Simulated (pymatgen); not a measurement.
# Simulated X-ray powder pattern of RbMoPClO₅

RbMoPClO₅, tetragonal, space group P4/nmm (No. 129), a = 6.574 Å and c = 7.638 Å (computed by DFT). The X-ray powder pattern was calculated from the crystal structure from 10° to 45° for Cu Kα₁ radiation (1.5406 Å) (kinematic theory, neutral, spherical atoms, the atoms at rest). Lines under 0.5 % of the strongest are left out.

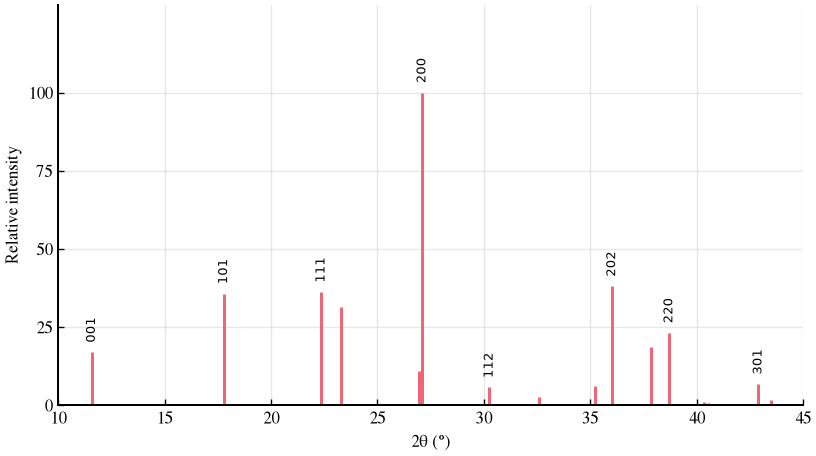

(200) dominates at 2θ = 27.11° (d = 3.287 Å). The next strongest, (202) at 36.02°, reaches 38 % of it. Towards low angles the pattern ends with (001) at 11.58°, from planes 7.638 Å apart.

The run (pymatgen, X-ray powder pattern, RbMoPClO5) took 1.2 s on 1 thread of Arm Neoverse V2, shared host.
